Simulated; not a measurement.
# Ag: thermal expansion from first principles

Silver (Ag) in the cubic space group Fm3̄m, with a = 4.002 Å. Computed with LDA phonons in the quasi-harmonic approximation.

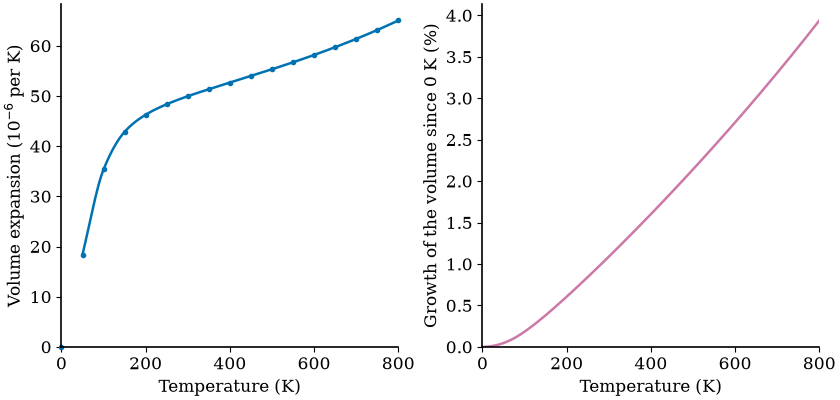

At 300 K the volume grows by 50.0 × 10⁻⁶ per kelvin, which is 16.7 × 10⁻⁶ for a length. From 0 to 800 K the volume grows by 3.94 % in all. These are quasi-harmonic values: phonons at several volumes, no other anharmonic effects.

Wall times in the study that this comes from, which may hold more runs than are used here (unnamed code, LDA, Ag, 1 atom), all on 8 threads of Arm Neoverse V1, shared host:

| run | k-mesh | cutoff | q-mesh | wall time |
| --- | --- | --- | --- | --- |
| SCF | 8×8×8 | 420 eV | – | 0.28 s |
| cell relaxation | 18×18×18 | 420 eV | – | 2.4 s |
| cell relaxation | 20×20×20 | 420 eV | – | 2.2 s |
| DFPT phonons and thermal expansion | 20×20×20 | 487.2 eV | 4×4×4 | 18 min |
